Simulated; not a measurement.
**Single-point calculation of Ti$_{3}$Sn**

- system: Ti$_{3}$Sn (8 atoms in the cell)
- method: DFT, PBE, plane waves, PAW, no spin polarisation

The structure derives from a Materials Project entry. The geometry comes from this level: r2SCAN (a point of a series of volumes). Figures and captions count atoms from 1; the log counts them from 0 in places.

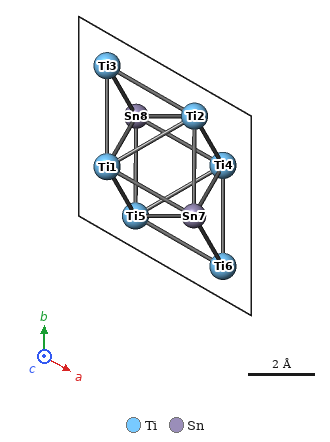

**Figure 1.** The input geometry (ball-and-stick view of the cell of the calculation, along the c axis; atoms are numbered from 1 in the order of the input). Near neighbours in the crystal (not all of them lie inside the picture): Ti has 4 Sn at 3.05 to 3.06 Å and 8 Ti at 3.02 to 3.10 Å; Sn has 12 Ti at 3.05 to 3.06 Å.

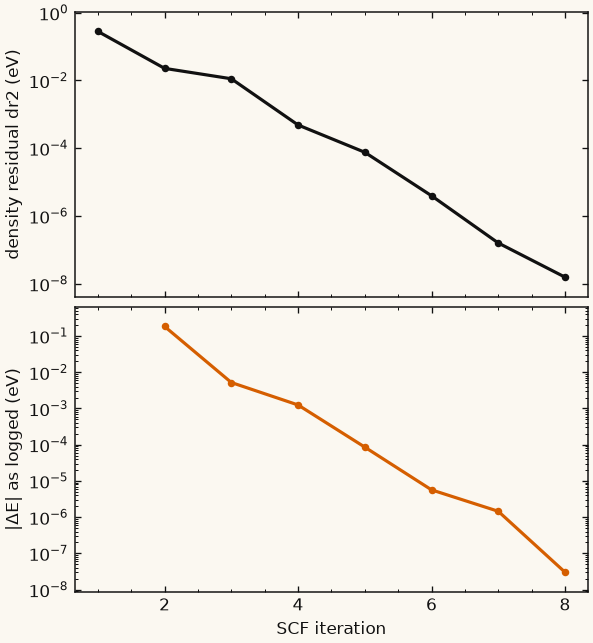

**Figure 2.** Convergence of the self-consistent field: density residual dr2 and size of the energy change against the SCF iteration. The residual falls at every step.

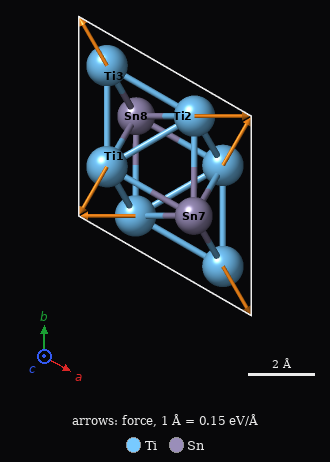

**Figure 3.** Forces on the atoms as orange arrows (ball-and-stick view of the cell of the calculation, along the c axis; atoms are numbered from 1 in the order of the input). The largest act on all 6 Ti atoms (0.26 eV/Å). 

The input that produced these results follows, with the program's output.

The input:
```yaml
crystal:
  lattice:
    - [6.1148887996, 0.0, 0.0]
    - [-3.0574443998, 5.2956490418, 0.0]
    - [0.0, 0.0, 4.9335135831]
  atoms:
    - { symbol: Ti, position: [0.1645457114, 0.3290914228, 0.75] }
    - { symbol: Ti, position: [0.6709085772, 0.8354542886, 0.75] }
    - { symbol: Ti, position: [0.1645457114, 0.8354542886, 0.75] }
    - { symbol: Ti, position: [0.8354542886, 0.6709085772, 0.25] }
    - { symbol: Ti, position: [0.3290914228, 0.1645457114, 0.25] }
    - { symbol: Ti, position: [0.8354542886, 0.1645457114, 0.25] }
    - { symbol: Sn, position: [0.6666666667, 0.3333333333, 0.75] }
    - { symbol: Sn, position: [0.3333333333, 0.6666666667, 0.25] }
kpoints:
  mp_grid: { grid: [3, 3, 2] }
hamiltonian:
  xc: pbe
scf:
  occupations: { method: fermi_dirac, width: 0.02 }
  n_extra_bands: 6
output:
  forces: true
  stress: true
  eigenvalues: true
basis:
  ecutwfc: 260
```

Launch command:
```bash
dft run input.yaml --threads 2 --pin off --max-ram 3686MiB --backend cpu --events-out ev --progress --plain --runs-dir out
```

Log:
```
Warning: basis.ecutwfc = 260 eV is below the records' recommended 420 eV, and the density's cutoff is lower with it unless basis.ecutrho_ratio is high enough to keep the records' density cutoff: compare with a run at a higher cutoff
scf.n_extra_bands = 6 over 50 filled bands (N_el = 100.0): the run solves 56 bands
Engine: dft, x86_64-unknown-linux-gnu
Pseudopotentials: kind: paw
Pseudopotential: Ti, paw, valence charge 12, recommended cutoff 420 eV (normal), Ti.paw
Pseudopotential: Sn, paw, valence charge 14, recommended cutoff 420 eV (normal), Sn.paw
Functional definition: PBE
  parameter kappa = 0.804
  parameter beta = 0.06672455060314922
  exchange = pbe_x(kappa = kappa, mu = beta*pi^2/3)
  correlation = pbe_c(beta = beta)
Crystal: 8 atoms, lattice volume = 159.759 Å³
Basis set: ecut = 260 eV, 1501 PW (Γ), exchange–correlation on 72×72×54 points (8 copies of the dense FFT grid, shifted against one another)
Bands: 56, of which v1, the nominal top of the filled ones, is band 50 counted from 1 (49 counted from 0)
Symmetry: 24 space group operations
Space group: P63/mmc (ITA 194), of the structure as read, at distance tolerance 5.4e-5 Å
k-points: 6 of 18
Non-local potential: Ti, projectors of the file, l = 0: 3, l = 1: 2, l = 2: 3, l = 3: 1
Non-local potential: Sn, projectors of the file, l = 0: 2, l = 1: 2, l = 2: 2, l = 3: 2
PAW form: soft (Blöchl's): semilocal exchange-correlation on the pseudo side does not see the compensation charge
PAW one-centre angular grid: Ti, 590 points (default); XC on 64 Gauss nodes
PAW one-centre angular grid: Sn, 590 points (default); XC on 64 Gauss nodes
Initial density: superposition of atomic densities (neutral atoms: chi_scale 0, normalization atom), corrected by the library's trained network
Initial wavefunctions: pseudopotential atomic-orbital guess
Functional: x = pbe(κ = 0.804, μ = 0.2195149727645171), c = pbe(β = 0.06672455060314922)
SCF iter   1: F=—  HF=-27043.564860 eV  |F-HF|=—  |Δ(HF+E_count)|=         —  Δρ=1.85e-2  dr2=2.80e-1  ethr=1.77e-3  ⟨swp⟩=6.7  Hψ=1378  notcnv=0
preconditioner: auto → Kerker (q_TF=auto, 2.523 Å⁻¹)  [metal: Δε(μ)=0.045 eV  Ē_g=10.266 eV  σ=0.020 eV  W_gap=0.47  n_scr=44 (ndim 8)  ℏωp=21.2 eV  f_vac=0.000  D(μ)=18.66/eV (n_scr^D=276)]
SCF iter   2: F=—  HF=-27043.381335 eV  |F-HF|=—  |Δ(HF+E_count)|=   1.84e-1  Δρ=6.20e-3  dr2=2.27e-2  ethr=2.80e-4  ⟨swp⟩=2.8  Hψ=761  notcnv=0
SCF iter   3: F=—  HF=-27043.386545 eV  |F-HF|=—  |Δ(HF+E_count)|=   5.21e-3  Δρ=2.85e-3  dr2=1.12e-2  ethr=2.27e-5  ⟨swp⟩=2.2  Hψ=674  notcnv=0
SCF iter   4: F=—  HF=-27043.385293 eV  |F-HF|=—  |Δ(HF+E_count)|=   1.25e-3  Δρ=4.67e-4  dr2=4.84e-4  ethr=1.12e-5  ⟨swp⟩=2.0  Hψ=455  notcnv=0
SCF iter   5: F=—  HF=-27043.385207 eV  |F-HF|=—  |Δ(HF+E_count)|=   8.57e-5  Δρ=1.37e-4  dr2=7.57e-5  ethr=4.84e-7  ⟨swp⟩=2.0  Hψ=405  notcnv=0
SCF iter   6: F=—  HF=-27043.385201 eV  |F-HF|=—  |Δ(HF+E_count)|=   5.66e-6  Δρ=4.44e-5  dr2=3.94e-6  ethr=7.57e-8  ⟨swp⟩=2.0  Hψ=475  notcnv=0
SCF iter   7: F=—  HF=-27043.385200 eV  |F-HF|=—  |Δ(HF+E_count)|=   1.45e-6  Δρ=8.98e-6  dr2=1.59e-7  ethr=3.94e-9  ⟨swp⟩=2.0  Hψ=496  notcnv=0
SCF iter   8: F=-27043.385200 eV  HF=-27043.385200 eV  |F-HF|=5.64e-9  |Δ(HF+E_count)|=   3.02e-8  Δρ=2.82e-6  dr2=1.56e-8  ethr=1.00e-10  ⟨swp⟩=4.8  Hψ=1105  notcnv=0
SCF 1 converged in 8 iterations: F = -27043.385200 eV  dr2 = 1.56e-8
  greatest PAW one-centre occupation: 1.018 electrons in one spin orbital (limit 2), on the Ti atom at site 3 (counted from 0), in its partial waves of l = 1
SCF converged after 8 iterations
Free energy (F): -27043.385200 eV
Harris-Foulkes:  -27043.385200 eV  (|F-HF|=5.64e-9)
Internal energy: -27043.363646 eV  (E = F + TS)
E sigma→0 (E₀):  -27043.374423 eV
Entropy (-TS):   -0.021554 eV (-2.694 meV/atom)
Fermi energy:    12.374641 eV
--- Per-component energies (eV) ---
  E_band       = -1152.539334
  E_kinetic    = 2018.105841
  E_local      = -6581.010212  (includes V_loc(G=0)·N_el)
  E_nonlocal   = -15.662489
  E_hartree    = 3057.787612
  E_xc         = -1348.058160
  E_vxc        = -921.689886  (∫ρ·V_xc dr)
  E_paw        = -14570.276211  (= ΣΔE_a)
  E_vpaw       = -1767.872868  (= ΣTr[D̂ρ^β])
  E_aug_tail   = 0.011844  (compensation charges beyond the density's cutoff)
  E_ewald      = -9604.261872
  E_smearing   = -0.021554  (= −TS)
  E_closure    = -0.000000  (closes the sum)
  Σ components = -27043.385200   (vs F -27043.385200, Δ=0.00e0)
--- Forces (eV/Å), atoms counted from 1 ---
  atom   1  Ti     0.00000000    -0.25507486     0.00000000
  atom   2  Ti     0.22090131     0.12753743     0.00000000
  atom   3  Ti    -0.22090131     0.12753743     0.00000000
  atom   4  Ti    -0.00000000     0.25507486     0.00000000
  atom   5  Ti    -0.22090131    -0.12753743     0.00000000
  atom   6  Ti     0.22090131    -0.12753743     0.00000000
  atom   7  Sn     0.00000000     0.00000000     0.00000000
  atom   8  Sn     0.00000000     0.00000000     0.00000000
  max |Σ_I F_I| component: 1.67e-16 eV/Å
--- Stress (GPa, compression-positive) ---
      -10.975674       0.000000       0.000000
        0.000000     -10.975674       0.000000
        0.000000       0.000000      -9.958620
  P = ⅓ Tr σ = -10.6367 GPa (-106.367 kbar)
--- Band table (eV; the first three rows and the last of 6) ---
  k-point 0: bands = ["-44.9258", "-44.8774", "-44.8774", "-44.8751", "-44.8576", "-44.8576", "-21.2749", "-21.1620", "-21.1615", "-21.1615", "-21.1528", "-21.1528", "-21.1486", "-21.1486", "-21.1246", "-21.0798", "-20.9669", "-20.9570", "-20.9570", "-20.9552", "-20.8784", "-20.8784", "-20.8514", "-20.8514", "-8.7007", "-8.7007", "-8.6998", "-8.6998", "-8.6870", "-8.6829", "-8.6829", "-8.6819", "-8.6639", "-8.6639", "3.3587", "5.3122", "9.4940", "9.4940", "9.6669", "9.8816", "9.8816", "10.0750", "10.6327", "11.3144", "11.3144", "11.3258", "11.4444", "11.5594", "11.5594", "11.9236", "12.8483", "12.8483", "12.8609", "12.8670", "12.8670", "13.8809"]
  k-point 1: bands = ["-44.8991", "-44.8991", "-44.8686", "-44.8686", "-44.8686", "-44.8686", "-21.2192", "-21.2192", "-21.2192", "-21.2192", "-21.1880", "-21.1880", "-21.0602", "-21.0602", "-21.0205", "-21.0205", "-21.0144", "-21.0144", "-21.0144", "-21.0144", "-20.8617", "-20.8617", "-20.8617", "-20.8617", "-8.7013", "-8.7013", "-8.7013", "-8.7013", "-8.6836", "-8.6836", "-8.6797", "-8.6797", "-8.6797", "-8.6797", "4.4765", "4.4765", "8.7762", "8.7762", "10.2844", "10.2844", "10.2844", "10.2844", "11.2378", "11.2378", "11.2378", "11.2378", "11.4088", "11.4088", "12.0994", "12.0994", "12.3371", "12.3371", "12.3371", "12.3371", "13.7319", "13.7319"]
  k-point 2: bands = ["-44.9168", "-44.8893", "-44.8804", "-44.8704", "-44.8610", "-44.8574", "-21.2606", "-21.1745", "-21.1639", "-21.1513", "-21.1511", "-21.1494", "-21.1197", "-21.1142", "-21.0908", "-21.0653", "-21.0070", "-21.0010", "-20.9926", "-20.9437", "-20.9293", "-20.9146", "-20.8885", "-20.8530", "-8.7005", "-8.6977", "-8.6961", "-8.6949", "-8.6910", "-8.6893", "-8.6871", "-8.6866", "-8.6774", "-8.6741", "3.8428", "5.0033", "8.2120", "8.6351", "9.7033", "9.8522", "10.4879", "10.5025", "10.6957", "11.2912", "11.3420", "11.6311", "11.6790", "11.7018", "11.8760", "12.4859", "12.7493", "12.7635", "12.7656", "12.9103", "13.1795", "13.3703"]
  k-point 5: bands = ["-44.8869", "-44.8869", "-44.8823", "-44.8823", "-44.8669", "-44.8669", "-21.2266", "-21.2266", "-21.1875", "-21.1875", "-21.1333", "-21.1333", "-21.0697", "-21.0697", "-21.0177", "-21.0177", "-20.9978", "-20.9978", "-20.9860", "-20.9860", "-20.9623", "-20.9623", "-20.8822", "-20.8822", "-8.6981", "-8.6981", "-8.6930", "-8.6930", "-8.6854", "-8.6854", "-8.6807", "-8.6807", "-8.6799", "-8.6799", "4.9106", "4.9106", "8.0712", "8.0712", "8.9605", "8.9605", "10.6996", "10.6996", "10.7068", "10.7068", "11.7533", "11.7533", "11.9471", "11.9471", "12.1627", "12.1627", "12.7145", "12.7145", "12.8760", "12.8760", "12.9889", "12.9889"]
```

Key numbers:

| quantity | value |
| --- | --- |
| outcome | converged |
| space group (tolerance 0.01 Å) | P6₃/mmc (194) |
| electrons treated | 100 |
| free energy | −27043.3852 eV |
| Fermi energy | 12.375 eV |
| band gap | none (metallic) |
| pressure | −10.64 GPa |
| largest force (length of the vector) | 0.255 eV/Å |
| hardware | 2 threads of Intel Xeon @ 2.50GHz (Skylake/Cascade Lake), 189 GiB of memory available, shared host |
| wall time | 2.6 s (CPU time 4.4 s) |
| peak memory | 0.4 GiB |

Warnings of the run: the cutoff is below the recommended one. The k-point mesh is coarse for a cell of this size, so the results may not be converged.
